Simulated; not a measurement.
## Molecular dynamics, with input and output: BaLaMgRuO6 (part 1 of 6)

The run: molecular dynamics of BaLaMgRuO6 (disordered cell, 10 atoms in the cell). Method and program: DFT PBEsol, scalar-relativistic, plane waves, PAW, spin-polarised.

The structure derives from a Materials Project entry. It belongs to a series of runs on one base structure; here: quench, thermostat set-point from 2805 to 300 K. Figures and captions count atoms from 1; the log counts them from 0 in places.

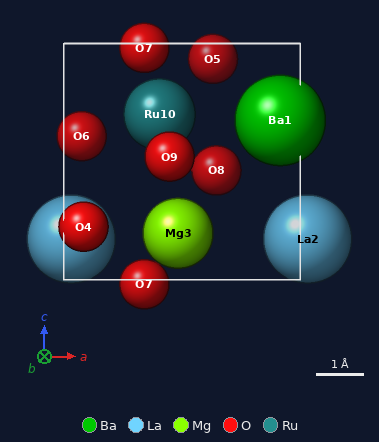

The structure as given in the input (spheres-only view of the cell of the calculation, along the b axis; atoms are numbered from 1 in the order of the input). An atom can appear more than once, as a periodic image.

Input file
```yaml
crystal:
  lattice:
    - [5.1224484166, 0.0, 0.0]
    - [0.0, 5.1224484166, 0.0]
    - [0.0, 0.0, 5.1224484166]
  atoms:
    - { symbol: Ba, position: [0.9153181255, 0.0887026362, 0.6747304565] }
    - { symbol: La, position: [0.031457508, 0.6544050798, 0.1726770575] }
    - { symbol: Mg, position: [0.4830064066, 0.0920802828, 0.1970080928] }
    - { symbol: O, position: [0.0830622944, 0.0574986919, 0.2249332675], spin: 0.153 }
    - { symbol: O, position: [0.6308362732, 0.8087382202, 0.9351416368], spin: 0.153 }
    - { symbol: O, position: [0.075251994, 0.5543449453, 0.6081014688], spin: 0.153 }
    - { symbol: O, position: [0.3405486509, 0.3521942152, 0.9816210473], spin: 0.153 }
    - { symbol: O, position: [0.6456960011, 0.6748350834, 0.4631164326], spin: 0.153 }
    - { symbol: O, position: [0.4472081567, 0.2052337043, 0.52158579], spin: 0.153 }
    - { symbol: Ru, position: [0.4047900076, 0.519642222, 0.6997798952], spin: 1.57 }
basis:
  ecutwfc: 420
kpoints:
  mp_grid: { grid: [1, 1, 1] }
hamiltonian:
  xc: pbesol
scf:
  occupations: { method: gaussian, width: 0.1 }
  lower_state_search: "off"
  convergence: { dr2_threshold: 1.0e-06 }
output:
  forces: true
  stress: true
  eigenvalues: true
  populations: true
magnetization:
  spin_polarized: true
md:
  timestep: 2.0
  n_steps: 240
  ensemble: nvt_langevin
  friction: 0.04
  temperature: 2805
  initial_velocities: maxwell_boltzmann
  seed: 471365
  temperature_schedule: [{ n_steps: 240, end_temperature: 300 }]
```

Machine: 8 threads of Arm Neoverse V2, 24 GiB of memory available, shared host.

Launch command:
```bash
dft run input.yaml --threads 8 --pin off --max-ram 14336MiB --backend cpu --events-out ev --progress --plain --runs-dir out
```

Output
```
Warning: md: disabling space-group detection — thermal motion breaks the input geometry's symmetry, so no spatial operation reduces the k-mesh or symmetrises the density; time reversal is kept, so that k and −k are solved as one point where they differ and the mesh holds both, and exact exchange and, on two spinor components, a DFT+U term hold to it where the run has them: on two components no moment then forms, and a state that bears one, which a typed moment (crystal.atoms[].spin; refused beside efield: under a hybrid functional) reaches, can lie lower, under hf by electronvolts; crystal.symmetry.detect: false (a key that needs symmetry detection or time reversal refuses this as the deck is read) with time_reversal: false beside it drops time reversal too
Warning: scf.convergence.dr2_threshold = 1e-6 eV is looser than this run's default, which is 1e-7 eV or tighter. The error in the forces grows as the threshold's square root, so leave the key out unless less accurate forces are enough
Warning: output.stress: scf.convergence.dr2_threshold = 1e-6 eV is looser than the 1e-9 eV advised for a printed stress (1e-10 eV for each atom of the cell: 10). What an SCF threshold leaves in a stress goes as its square root, and in the free energy as the threshold itself, and one threshold admits the most on a small cell: of the crystals measured, under no hybrid functional and no lock of the moments, on runs that ended without the residual-converged pass, on stresses that held no estimate of that error, the worst erred by over 100 MPa in a component at 1e-7 eV an atom and by under 5 at 1e-10. Set scf.convergence.dr2_threshold to 1e-9 eV or tighter. The threshold is an SCF's pass mark: one that does not reach it within its budget of iterations ends unconverged, or closes short of it on a stop that the run arms, and scf.convergence.dr2_threshold's page says what that costs each kind of run
La: projections on atomic orbitals take those of the free atom [Kr 4d10] 4f0 5s2 5p6 5d1 6s2, of charge +0.00 (hamiltonian.pseudopotentials.projection_atoms); the dataset's partial waves leave at most 1.9e-5 of an orbital's norm unspanned inside its sphere
Engine: dft, aarch64-unknown-linux-gnu
Pseudopotentials: kind: paw
Pseudopotential: Ba, paw, valence charge 10, recommended cutoff 420 eV (normal), Ba.paw
Pseudopotential: La, paw, valence charge 11, recommended cutoff 420 eV (normal), La.paw
Pseudopotential: Mg, paw, valence charge 10, recommended cutoff 420 eV (normal), Mg.paw
Pseudopotential: O, paw, valence charge 6, recommended cutoff 420 eV (normal), O.paw
Pseudopotential: Ru, paw, valence charge 16, recommended cutoff 420 eV (normal), Ru.paw
Functional definition: PBEsol
  exchange = pbesol_x
  correlation = pbesol_c
Crystal: 10 atoms, lattice volume = 134.410 Å³
Basis set: ecut = 420 eV, 2601 PW (Γ), exchange–correlation on 72×72×72 points (8 copies of the dense FFT grid, shifted against one another)
Bands: 53, of which v1, the nominal top of the filled ones, is band 42 counted from 1 (41 counted from 0)
Symmetry: 1 space group operations
k-points: 1
Non-local potential: Ba, projectors of the file, l = 0: 3, l = 1: 2, l = 2: 2, l = 3: 2
Non-local potential: La, projectors of the file, l = 0: 3, l = 1: 2, l = 2: 2, l = 3: 3
Non-local potential: Mg, projectors of the file, l = 0: 3, l = 1: 2, l = 2: 1
Non-local potential: O, projectors of the file, l = 0: 2, l = 1: 2, l = 2: 1
Non-local potential: Ru, projectors of the file, l = 0: 3, l = 1: 2, l = 2: 2, l = 3: 1
PAW form: soft (Blöchl's): semilocal exchange-correlation on the pseudo side does not see the compensation charge
PAW frozen core: Ba, regenerated for the run's functional, and the local potential with it (the file was generated under x = pbe(κ = 0.804, μ = 0.2195149727645171), c = pbe(β = 0.06672455060314922))
PAW frozen core: La, regenerated for the run's functional, and the local potential with it (the file was generated under x = pbe(κ = 0.804, μ = 0.2195149727645171), c = pbe(β = 0.06672455060314922))
PAW frozen core: Mg, regenerated for the run's functional, and the local potential with it (the file was generated under x = pbe(κ = 0.804, μ = 0.2195149727645171), c = pbe(β = 0.06672455060314922))
PAW frozen core: O, regenerated for the run's functional, and the local potential with it (the file was generated under x = pbe(κ = 0.804, μ = 0.2195149727645171), c = pbe(β = 0.06672455060314922))
PAW frozen core: Ru, regenerated for the run's functional, and the local potential with it (the file was generated under x = pbe(κ = 0.804, μ = 0.2195149727645171), c = pbe(β = 0.06672455060314922))
PAW one-centre angular grid: Ba, 194 points (default); XC on 64 Gauss nodes
PAW one-centre angular grid: La, 590 points (default); XC on 64 Gauss nodes
PAW one-centre angular grid: Mg, 110 points (default); XC on 64 Gauss nodes
PAW one-centre angular grid: O, 110 points (default); XC on 64 Gauss nodes
PAW one-centre angular grid: Ru, 590 points (default); XC on 64 Gauss nodes
Initial density: superposition of atomic densities (chi_scale 0.1, normalization cell, long waves kept (reshape's long-wave potential 0.02 eV rms))
Starting moments: Σ|m| = 2.488 μB on 7 of 10 sites
Initial wavefunctions: pseudopotential atomic-orbital guess
Functional: x = pbesol(κ = 0.804, μ = 0.12345679012345678), c = pbesol(β = 0.046)
SCF iter   1: F=—  HF=-23133.495634 eV  |F-HF|=—  |Δ(HF+E_count)|=         —  Δρ=1.55e-1 (↑1.55e-1 ↓1.09e-1)  dr2=2.00e2  dr2_m=1.39e0  M=0.327 μB ∫|m|=0.534 μB  β_m=0.30  ethr=3.10e-3  ⟨swp⟩=9.0  Hψ=482  notcnv=0
preconditioner: auto → Kerker (q_TF=auto, 2.518 Å⁻¹)  [metal: Δε(μ)=0.019 eV  Ē_g=10.272 eV  σ=0.100 eV  W_gap=0.11  n_scr=32 (ndim 8)  ℏωp=25.4 eV  f_vac=0.000  D(μ)=31.29/eV (n_scr^D=618)]
spin=Collinear: Kerker preconditioning applied to the charge; magnetization (m = ρ↑ − ρ↓) channel mixes plain (no charge-response kernel on spin).
SCF iter   2: F=—  HF=-23121.276483 eV  |F-HF|=—  |Δ(HF+E_count)|=    1.22e1  Δρ=4.42e-2 (↑4.42e-2 ↓4.05e-2)  dr2=8.62e0  dr2_m=2.35e-1  M=1.285 μB ∫|m|=1.344 μB  β_m=0.30  ethr=3.10e-3  ⟨swp⟩=10.5  Hψ=436  notcnv=0  defer=2
preconditioner: auto → Resta (q_TF=auto, 2.518 Å⁻¹)  ε∞=5.3  [insulator: Δε(μ)=0.135 eV  Ē_g=12.229 eV  σ=0.100 eV  W_gap=0.66  n_scr=32 (ndim 8)  ℏωp=25.4 eV  f_vac=0.000  D(μ)=8.84/eV (n_scr^D=80)  ε∞_Penn≈5.3]
spin=Collinear: Resta preconditioning applied to the charge; magnetization (m = ρ↑ − ρ↓) channel mixes plain (no charge-response kernel on spin).
SCF iter   3: F=—  HF=-23119.817315 eV  |F-HF|=—  |Δ(HF+E_count)|=    1.46e0  Δρ=3.08e-2 (↑3.08e-2 ↓2.84e-2)  dr2=4.10e0  dr2_m=1.13e-1  M=1.523 μB ∫|m|=1.557 μB  β_m=0.30  ethr=3.10e-3  ⟨swp⟩=5.5  Hψ=169  notcnv=0  defer=8
SCF iter   4: F=—  HF=-23118.503070 eV  |F-HF|=—  |Δ(HF+E_count)|=    1.31e0  Δρ=1.67e-2 (↑1.67e-2 ↓1.43e-2)  dr2=5.46e-1  dr2_m=1.54e-1  M=2.239 μB ∫|m|=2.254 μB  β_m=0.30  ethr=3.10e-3  ⟨swp⟩=5.0  Hψ=198  notcnv=0  defer=13
SCF iter   5: F=—  HF=-23118.424518 eV  |F-HF|=—  |Δ(HF+E_count)|=   7.86e-2  Δρ=1.19e-2 (↑1.12e-2 ↓1.19e-2)  dr2=1.58e-1  dr2_m=1.13e-1  M=2.357 μB ∫|m|=2.376 μB  β_m=0.30  ethr=6.57e-4  ⟨swp⟩=7.5  Hψ=205  notcnv=0  defer=8
SCF iter   6: F=—  HF=-23118.434226 eV  |F-HF|=—  |Δ(HF+E_count)|=   9.71e-3  Δρ=1.03e-2 (↑8.96e-3 ↓1.03e-2)  dr2=7.34e-2  dr2_m=8.63e-2  M=2.466 μB ∫|m|=2.488 μB  β_m=0.30  ethr=1.91e-4  ⟨swp⟩=5.5  Hψ=200  notcnv=0  defer=4
SCF iter   7: F=—  HF=-23118.445828 eV  |F-HF|=—  |Δ(HF+E_count)|=   1.16e-2  Δρ=4.76e-3 (↑4.76e-3 ↓4.75e-3)  dr2=1.38e-2  dr2_m=1.96e-2  M=2.270 μB ∫|m|=2.302 μB  β_m=0.30  ethr=8.85e-5  ⟨swp⟩=5.5  Hψ=236  notcnv=0  defer=4
SCF iter   8: F=—  HF=-23118.453219 eV  |F-HF|=—  |Δ(HF+E_count)|=   7.39e-3  Δρ=6.61e-3 (↑5.69e-3 ↓6.61e-3)  dr2=7.87e-3  dr2_m=4.44e-2  M=2.516 μB ∫|m|=2.546 μB  β_m=0.30  ethr=1.67e-5  ⟨swp⟩=1.0  Hψ=102  notcnv=0  defer=4
SCF iter   9: F=—  HF=-23118.465474 eV  |F-HF|=—  |Δ(HF+E_count)|=   1.23e-2  Δρ=7.07e-3 (↑6.13e-3 ↓7.07e-3)  dr2=9.61e-3  dr2_m=4.92e-2  M=2.652 μB ∫|m|=2.685 μB  β_m=0.30  ethr=9.48e-6  ⟨swp⟩=2.0  Hψ=180  notcnv=0  defer=4
SCF iter  10: F=—  HF=-23118.476838 eV  |F-HF|=—  |Δ(HF+E_count)|=   1.14e-2  Δρ=7.09e-3 (↑6.08e-3 ↓7.09e-3)  dr2=1.21e-2  dr2_m=4.74e-2  M=2.762 μB ∫|m|=2.796 μB  β_m=0.30  ethr=9.48e-6  ⟨swp⟩=1.5  Hψ=142  notcnv=0  defer=4
SCF iter  11: F=—  HF=-23118.487114 eV  |F-HF|=—  |Δ(HF+E_count)|=   1.03e-2  Δρ=4.25e-3 (↑4.25e-3 ↓3.39e-3)  dr2=2.15e-2  dr2_m=6.69e-3  M=2.597 μB ∫|m|=2.639 μB  β_m=0.30  ethr=9.48e-6  ⟨swp⟩=3.0  Hψ=207  notcnv=0  defer=4
SCF iter  12: F=—  HF=-23118.487162 eV  |F-HF|=—  |Δ(HF+E_count)|=   4.84e-5  Δρ=4.22e-3 (↑4.22e-3 ↓4.21e-3)  dr2=1.08e-4  dr2_m=2.18e-2  M=2.771 μB ∫|m|=2.812 μB  β_m=0.30  ethr=9.48e-6  ⟨swp⟩=2.0  Hψ=174  notcnv=0  defer=4
SCF iter  13: F=—  HF=-23118.493104 eV  |F-HF|=—  |Δ(HF+E_count)|=   5.94e-3  Δρ=4.78e-3 (↑4.27e-3 ↓4.78e-3)  dr2=2.54e-3  dr2_m=2.41e-2  M=2.863 μB ∫|m|=2.905 μB  β_m=0.30  ethr=1.30e-7  ⟨swp⟩=3.0  Hψ=232  notcnv=0  defer=4
SCF iter  14: F=—  HF=-23118.498307 eV  |F-HF|=—  |Δ(HF+E_count)|=   5.20e-3  Δρ=4.26e-3 (↑3.73e-3 ↓4.26e-3)  dr2=2.49e-3  dr2_m=1.85e-2  M=2.906 μB ∫|m|=2.950 μB  β_m=0.30  ethr=1.30e-7  ⟨swp⟩=3.0  Hψ=189  notcnv=0  defer=4
SCF iter  15: F=—  HF=-23118.501967 eV  |F-HF|=—  |Δ(HF+E_count)|=   3.66e-3  Δρ=3.45e-3 (↑3.06e-3 ↓3.45e-3)  dr2=1.22e-3  dr2_m=1.25e-2  M=2.929 μB ∫|m|=2.976 μB  β_m=0.30  ethr=1.30e-7  ⟨swp⟩=2.5  Hψ=205  notcnv=0  defer=4
Mixer restart at iter 15: flushing history
spin-set hold released at iteration 15 (site moments contracting): the magnetisation degrees of freedom join the quasi-Newton model from the next iteration; the mixer history was flushed
SCF iter  16: F=—  HF=-23118.504683 eV  |F-HF|=—  |Δ(HF+E_count)|=   2.72e-3  Δρ=2.88e-3 (↑2.55e-3 ↓2.88e-3)  dr2=9.46e-4  dr2_m=8.55e-3  M=2.950 μB ∫|m|=2.999 μB  β_m=0.46  ethr=1.30e-7  ⟨swp⟩=2.5  Hψ=186  notcnv=0  defer=4
SCF iter  17: F=—  HF=-23118.509380 eV  |F-HF|=—  |Δ(HF+E_count)|=   4.70e-3  Δρ=6.47e-4 (↑4.11e-4 ↓6.47e-4)  dr2=6.04e-4  dr2_m=2.42e-4  M=2.986 μB ∫|m|=3.042 μB  β_m=0.52  ethr=1.30e-7  ⟨swp⟩=3.0  Hψ=261  notcnv=0  defer=4
SCF iter  18: F=—  HF=-23118.509343 eV  |F-HF|=—  |Δ(HF+E_count)|=   3.61e-5  Δρ=4.35e-4 (↑3.96e-4 ↓4.35e-4)  dr2=1.31e-4  dr2_m=1.65e-4  M=2.990 μB ∫|m|=3.049 μB  β_m=0.55  ethr=1.30e-7  ⟨swp⟩=2.5  Hψ=198  notcnv=0  defer=4
SCF iter  19: F=—  HF=-23118.509396 eV  |F-HF|=—  |Δ(HF+E_count)|=   5.27e-5  Δρ=1.12e-4 (↑1.12e-4 ↓1.07e-4)  dr2=8.19e-6  dr2_m=1.16e-5  M=2.988 μB ∫|m|=3.047 μB  β_m=0.77  ethr=1.30e-7  ⟨swp⟩=2.0  Hψ=182  notcnv=0  defer=4
SCF iter  20: F=—  HF=-23118.509403 eV  |F-HF|=—  |Δ(HF+E_count)|=   7.13e-6  Δρ=6.26e-5 (↑6.26e-5 ↓3.66e-5)  dr2=1.08e-5  dr2_m=6.60e-7  M=2.988 μB ∫|m|=3.046 μB  β_m=0.62  ethr=9.87e-9  ⟨swp⟩=2.0  Hψ=184  notcnv=0  defer=4
iter 21 did not close the SCF: its close was put off for a magnetic moment that had not settled (scf_convergence_deferred on its scf_iter line)
SCF iter  21: F=-23118.509402 eV  HF=-23118.509402 eV  |F-HF|=2.90e-9  |Δ(HF+E_count)|=   1.39e-6  Δρ=1.56e-5 (↑1.35e-5 ↓1.56e-5)  dr2=3.02e-7  dr2_m=1.67e-7  M=2.988 μB ∫|m|=3.046 μB  β_m=0.79  ethr=1.20e-9  ⟨swp⟩=14.0  Hψ=606  notcnv=0
SCF iter  22: F=-23118.509402 eV  HF=-23118.509402 eV  |F-HF|=4.40e-8  |Δ(HF+E_count)|=   1.00e-7  Δρ=5.12e-6 (↑4.34e-6 ↓5.12e-6)  dr2=7.72e-8  dr2_m=8.99e-9  M=2.988 μB ∫|m|=3.046 μB  ethr=3.64e-10  ⟨swp⟩=3.0  Hψ=310  notcnv=0
SCF 1 converged in 22 iterations: F = -23118.509402 eV  dr2 = 7.72e-8
  greatest PAW one-centre occupation: 1.000 electrons in one spin orbital (limit 2), on the Mg atom at site 2 (counted from 0), in its partial waves of l = 1
md step     0: t =     0.00 fs  T =  2524.5 K (target 2805.0 K)  F+E_penalty+E_count = -23118.50940200 eV  E_kin = 3.263169 eV  P_inst = 21.6023 GPa  (22 SCF iters)
Initial density: handed on by an earlier stage of this run
Starting moments: Σ|m| = 2.488 μB on 7 of 10 sites; this step starts from the density that it was given
Initial wavefunctions: those handed on with the density
iter 1 solved again at ethr=3.20e-5 eV; its pass at ethr=3.10e-3 eV (dr2=2.66e-2 eV) is discarded
SCF iter   1: F=—  HF=-23118.520044 eV  |F-HF|=—  |Δ(HF+E_count)|=         —  Δρ=4.32e-3 (↑4.32e-3 ↓3.60e-3)  dr2=2.67e-2  dr2_m=5.44e-3  M=2.986 μB ∫|m|=3.043 μB  β_m=0.30  ethr=3.20e-5  ⟨swp⟩=2.0  Hψ=429  notcnv=0
preconditioner: auto → Resta (q_TF=auto, 2.518 Å⁻¹)  ε∞=6.1  [insulator: Δε(μ)=0.346 eV  Ē_g=11.297 eV  σ=0.100 eV  W_gap=0.99  n_scr=32 (ndim 8)  ℏωp=25.4 eV  f_vac=0.017  D(μ)=0.57/eV (n_scr^D=0)  ε∞_Penn≈6.1]
spin=Collinear: Resta preconditioning applied to the charge; magnetization (m = ρ↑ − ρ↓) channel mixes plain (no charge-response kernel on spin).
SCF iter   2: F=—  HF=-23118.518898 eV  |F-HF|=—  |Δ(HF+E_count)|=   1.15e-3  Δρ=3.06e-3 (↑3.06e-3 ↓2.50e-3)  dr2=1.20e-2  dr2_m=2.91e-3  M=2.984 μB ∫|m|=3.041 μB  β_m=0.58  ethr=3.20e-5  ⟨swp⟩=1.0  Hψ=106  notcnv=0
SCF iter   3: F=—  HF=-23118.519358 eV  |F-HF|=—  |Δ(HF+E_count)|=   4.60e-4  Δρ=1.13e-3 (↑1.08e-3 ↓1.13e-3)  dr2=5.43e-3  dr2_m=2.36e-4  M=2.985 μB ∫|m|=3.042 μB  β_m=0.52  ethr=1.44e-5  ⟨swp⟩=2.0  Hψ=154  notcnv=0
SCF iter   4: F=—  HF=-23118.518664 eV  |F-HF|=—  |Δ(HF+E_count)|=   6.94e-4  Δρ=2.74e-4 (↑2.23e-4 ↓2.74e-4)  dr2=2.86e-4  dr2_m=1.38e-5  M=2.983 μB ∫|m|=3.039 μB  β_m=0.61  ethr=6.54e-6  ⟨swp⟩=2.0  Hψ=144  notcnv=0
SCF iter   5: F=—  HF=-23118.518676 eV  |F-HF|=—  |Δ(HF+E_count)|=   1.26e-5  Δρ=1.64e-4 (↑1.64e-4 ↓1.51e-4)  dr2=9.78e-5  dr2_m=3.11e-6  M=2.983 μB ∫|m|=3.039 μB  β_m=0.63  ethr=3.44e-7  ⟨swp⟩=2.0  Hψ=188  notcnv=0
SCF iter   6: F=—  HF=-23118.518676 eV  |F-HF|=—  |Δ(HF+E_count)|=   4.78e-7  Δρ=4.76e-5 (↑3.62e-5 ↓4.76e-5)  dr2=7.76e-6  dr2_m=3.12e-7  M=2.983 μB ∫|m|=3.039 μB  β_m=0.68  ethr=1.18e-7  ⟨swp⟩=2.0  Hψ=165  notcnv=0
SCF iter   7: F=—  HF=-23118.518678 eV  |F-HF|=—  |Δ(HF+E_count)|=   1.80e-6  Δρ=2.83e-5 (↑2.54e-5 ↓2.83e-5)  dr2=3.19e-6  dr2_m=1.05e-7  M=2.982 μB ∫|m|=3.039 μB  β_m=0.66  ethr=9.35e-9  ⟨swp⟩=2.0  Hψ=169  notcnv=0
SCF iter   8: F=-23118.518678 eV  HF=-23118.518678 eV  |F-HF|=7.03e-8  |Δ(HF+E_count)|=   2.05e-7  Δρ=8.67e-6 (↑6.58e-6 ↓8.67e-6)  dr2=2.74e-7  dr2_m=1.43e-8  M=2.982 μB ∫|m|=3.039 μB  ethr=1.20e-9  ⟨swp⟩=5.0  Hψ=390  notcnv=0
SCF 2 converged in 8 iterations: F = -23118.518678 eV  dr2 = 2.74e-7
[... from here on the iterations of each SCF are left out, up to the last one ...]
md step     1: t =     2.00 fs  T =  2745.6 K (target 2799.8 K)  F+E_penalty+E_count = -23118.51867779 eV  E_kin = 3.548922 eV  P_inst = 21.0564 GPa  (8 SCF iters)
[... from here on the SCF iterations and repeated set-up lines of each step are left out, up to the last step ...]
SCF 3 converged in 8 iterations: F = -23118.459742 eV  dr2 = 6.13e-7
md step     2: t =     4.00 fs  T =  2348.3 K (target 2789.3 K)  F+E_penalty+E_count = -23118.45974179 eV  E_kin = 3.035447 eV  P_inst = 20.1428 GPa  (8 SCF iters)
SCF 4 converged in 8 iterations: F = -23118.357190 eV  dr2 = 5.25e-7
md step     3: t =     6.00 fs  T =  2414.3 K (target 2778.9 K)  F+E_penalty+E_count = -23118.35719004 eV  E_kin = 3.120670 eV  P_inst = 20.0823 GPa  (8 SCF iters)
SCF 5 converged in 8 iterations: F = -23118.241954 eV  dr2 = 3.64e-7
md step     4: t =     8.00 fs  T =  2524.1 K (target 2768.5 K)  F+E_penalty+E_count = -23118.24195364 eV  E_kin = 3.262631 eV  P_inst = 20.4552 GPa  (8 SCF iters)
SCF 6 converged in 8 iterations: F = -23118.152330 eV  dr2 = 8.26e-7
md step     5: t =    10.00 fs  T =  2275.0 K (target 2758.0 K)  F+E_penalty+E_count = -23118.15233031 eV  E_kin = 2.940645 eV  P_inst = 20.4592 GPa  (8 SCF iters)
SCF 7 converged in 8 iterations: F = -23118.234500 eV  dr2 = 6.37e-7
md step     6: t =    12.00 fs  T =  1915.3 K (target 2747.6 K)  F+E_penalty+E_count = -23118.23449988 eV  E_kin = 2.475745 eV  P_inst = 19.7166 GPa  (8 SCF iters)
SCF 8 converged in 8 iterations: F = -23118.414353 eV  dr2 = 6.11e-7
md step     7: t =    14.00 fs  T =  1947.5 K (target 2737.2 K)  F+E_penalty+E_count = -23118.41435298 eV  E_kin = 2.517293 eV  P_inst = 18.9694 GPa  (8 SCF iters)
SCF 9 converged in 8 iterations: F = -23118.569975 eV  dr2 = 6.89e-7
md step     8: t =    16.00 fs  T =  2182.5 K (target 2726.7 K)  F+E_penalty+E_count = -23118.56997489 eV  E_kin = 2.821081 eV  P_inst = 18.6679 GPa  (8 SCF iters)
SCF 10 converged in 8 iterations: F = -23118.653660 eV  dr2 = 7.54e-7
```

Time and hardware: the PBEsol dynamics run behind this (10 atoms in its input) took 2.2 min of wall time on 8 threads of Arm Neoverse V2. The machine was shared with other jobs. The program was a development build.
